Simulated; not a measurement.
# Screening in Ga2Se3 (Cc), part 2 of 2

Aim: the electronic dielectric constant of Ga2Se3 (Cc) by perturbation theory, a sum over states and the RPA step of G0W0.

Linear response on LDA, plane waves, PAW. Known limits of the many-body steps: not at the basis limit; no spin-orbit coupling; coarse k mesh.

So far. Step 2 (Response to a homogeneous field): One over ε∞ averages 0.12, well under the quarter of exact exchange in PBE0, which by this rule of thumb may open the gap too far. Step 3 (Independent-particle spectrum): The sum gives ε∞ = 9.41, 9.43 and 9.83 without local fields.

### Step 3. Independent-particle spectrum (continued)

Level of this step: independent-particle optics on LDA, plane waves, PAW; PAW set soft_1.

Independent particles, no local fields, Gaussian width 0.2 eV. Loss function against photon energy; read off at these points:

| photon energy (eV) | xx | yy | zz |
| --- | --- | --- | --- |
| 0.0 | 0 | 0 | 0 |
| 2.0 | 0.0151 | 0.0193 | 0.0263 |
| 4.0 | 0.0546 | 0.0545 | 0.0635 |
| 6.0 | 0.105 | 0.104 | 0.111 |
| 8.0 | 0.172 | 0.181 | 0.186 |
| 10.0 | 0.258 | 0.260 | 0.259 |
| 12.0 | 0.421 | 0.411 | 0.438 |
| 14.0 | 1.12 | 1.10 | 1.13 |
| 16.0 | 2.17 | 2.16 | 2.07 |
| 16.5 | 2.76 | 2.87 | 2.62 |
| 16.6 | 2.78 | 2.86 | 2.69 |
| 18.0 | 2.88 | 2.86 | 2.80 |
| 20.0 | 1.74 | 1.70 | 1.70 |
| 22.0 | 1.20 | 1.21 | 1.22 |
| 24.0 | 0.537 | 0.530 | 0.524 |

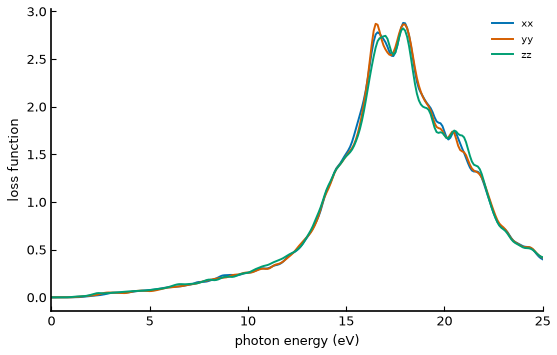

Loss function against photon energy.

### Step 4. RPA screening from the G0W0 run

G0W0 replaces the xc potential by the self-energy, built once from these orbitals. Only a window of levels is corrected, while the sums run over the empty bands that the input names. This step takes PAW set soft_1 files.

This step: G0W0 on LDA, plane waves, PAW; PAW set soft_1.

Input file input.yaml:

```yaml
crystal:
  lattice:
    - [3.33, -5.825, 0.0]
    - [3.33, 5.825, 0.0]
    - [-2.0713146338, 0.0, 6.3297121331]
  atoms:
    - { symbol: Ga, position: [0.2131, 0.7267, 0.9967] }
    - { symbol: Ga, position: [0.7267, 0.2131, 0.4967] }
    - { symbol: Ga, position: [0.5798, 0.4202, 0.0] }
    - { symbol: Ga, position: [0.4202, 0.5798, 0.5] }
    - { symbol: Se, position: [0.6161, 0.1017, 0.1073] }
    - { symbol: Se, position: [0.1017, 0.6161, 0.6073] }
    - { symbol: Se, position: [0.2504, 0.414, 0.1116] }
    - { symbol: Se, position: [0.414, 0.2504, 0.6116] }
    - { symbol: Se, position: [0.9481, 0.7895, 0.1368] }
    - { symbol: Se, position: [0.7895, 0.9481, 0.6368] }
kpoints:
  mp_grid: { grid: [4, 4, 2] }
hamiltonian:
  xc: lda
  pseudopotentials: { kind: paw, paw: { folder: soft_1 }, xc_functional: pbe }
scf:
  occupations: { method: fixed }
gw:
  n_empty_bands: 1024
  ecut_chi: 150.0
  qp_bands: [v3, c3]
  qp_kpoints: band_edges
  screening: { model: contour_deformation }
```

Started as:

```bash
dft run input.yaml --threads 3 --pin off --max-ram 92160MiB --backend cuda --events-out ev --progress --plain --runs-dir out --devices 1 --max-vram 13GiB
```

Numbers of over 12 decimals in the logs are rounded to 6 here.

What it wrote:

```text
GPUs: using 1 of 1 available (devices: 1).
[...]
GPU FFT provider: cuFFT
GPU libraries: cuBLAS 13.8.2, cuFFT 12.4.0, cuSOLVER 12.3.4
Crystal: 10 atoms, lattice volume = 245.558 Å³
Basis set: ecut = 420 eV, 4803 PW (Γ)
Bands: 89, of which v1, the nominal top of the filled ones, is band 74 counted from 1 (73 counted from 0)
Symmetry: 2 space group operations
[...]
k-points: 14 of 32 (time reversal used)
[...]
1    73      6.0955   -17.6461     1.7697   -15.3375  0.7348     5.5442     5.5565  root
[...]
12    74      6.3456   -17.7341     1.8068   -15.3783  0.7343     5.7839     5.7965  root
    12    75      8.0599   -10.3196    -3.8240   -14.6675  0.7683     8.5929     8.5837  root
    12    76      8.3221    -8.9555    -3.8813   -13.2724  0.7700     8.7638     8.7577  root
    12    77      8.6438    -7.3570    -3.8238   -11.5217  0.7791     8.9881     8.9847  root
[key lines of the parts left out:]
SCF converged after 10 iterations
Free energy (F): -47132.901070 eV
Fermi energy:    6.512024 eV
```

It took 2.2 min on 1 × NVIDIA H100 80GB HBM3 (shared by 6 runs) with 3 threads of AMD EPYC 7R13 (Zen 3), shared host; peak memory 4.9 GiB; 3.6 min of CPU time.

Numbers from this step:

```
bands summed                                 : 1098
RPA ε∞ on this mesh (eigenvalues)            : 8.689, 9.213, 11.66
plane waves in the screening matrix          : 1033
G0W0 gap on the mesh                         : 2.046 eV
k of the valence top                         : 0, 0, 0
k of the conduction bottom                   : 0, 0, 0
starting gap on the mesh                     : 0.9838 eV
least direct G0W0 gap on the computed points : 2.046 eV
```

The gap on the mesh goes from 0.98 eV to 2.05 eV, a correction of +1.06 eV. Between the two edge states, bare exchange in place of the xc potential would open the gap by 6.39 eV, and correlation takes back 5.33 eV.

Mean over the mesh in bins of 0.25 1/Å. Table of static inverse dielectric function, diagonal by length of q+G:

| length of q+G (Å⁻¹) | static inverse dielectric function, diagonal |
| --- | --- |
| 0.28 | 0.153 |
| 1.02 | 0.353 |
| 1.50 | 0.501 |
| 2.26 | 0.695 |
| 3.00 | 0.813 |
| 3.50 | 0.867 |
| 4.26 | 0.927 |
| 5.00 | 0.959 |
| 5.50 | 0.973 |
| 6.20 | 0.985 |

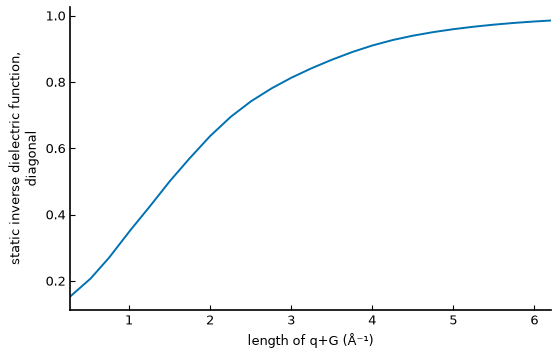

Static inverse dielectric function, diagonal against length of q+G.

### Step 5. The values together

Times are wall times on 1 × NVIDIA H100 80GB HBM3 (shared by 6 runs) with 3 threads of AMD EPYC 7R13 (Zen 3), shared host, good to a factor of about two.

| method | mesh | ε∞, low | middle | high | mean | time |
| --- | --- | --- | --- | --- | --- | --- |
| perturbation theory (local fields and xc kernel) | 4×4×4 (response on 1000 points) | 8.27 | 8.31 | 8.95 | 8.51 | 2.8 min |
| sum over states (no local fields) | 4×4×4 | 9.41 | 9.43 | 9.83 | 9.56 | 3.9 min |
| RPA with local fields, on the GW mesh | 4×4×2 | 8.69 | 9.21 | 11.66 | 9.85 | 2.2 min |

### Step 6. What came out

- perturbation theory (local fields and xc kernel): 8.27, 8.31, 8.95
- sum over states (no local fields): 9.41, 9.43, 9.83
- RPA with local fields, on the GW mesh: 8.69, 9.21, 11.66

**Reading.** Mean Born effective charge: Ga1 2.63, Ga3 2.63, Se5 -1.79, Se7 -1.83, Se9 -1.64 e. The ε₂ (xx) has its highest peak at 4.9 eV. The loss function (xx) has its highest peak at 17.9 eV. The sum without local fields gives 9.56 in the mean against 8.51 by perturbation theory; local fields lower ε∞ and the xc kernel gives part of it back, though the sum also carries the error of its own mesh. The RPA values on the 4×4×2 mesh average 1.16 times those of perturbation theory (means 9.85 and 8.51, which can hide unlike anisotropies). Without the xc kernel RPA should lie a little lower; it lies higher here. Perturbation theory sums its response on a denser mesh of its own, so the coarser sum of the GW run is the likely cause. LDA usually puts the gap too low, which tends to raise ε∞. Ions are clamped, so the lattice part of the static constant is not in these numbers.

[Paths, hosts, dates, memory and timing lines, banners, echoed tables and standing remarks are left out of the program output.]

[Logs are printed without paths, hosts, clocks, repeated set-up lines and the standing remarks that a program may print on its own settings, such as how far it seeks lower states.]

[Runs of the session that timed out or met a known fault of the program may be left out.]

[Cells called generated may have been cut or substituted from an entry of the Crystallography Open Database or the Materials Project.]

[Hosts, paths, dates, database ids (printed as entryN), source tags and the programs' standing remarks are cut or masked in the printed files.]
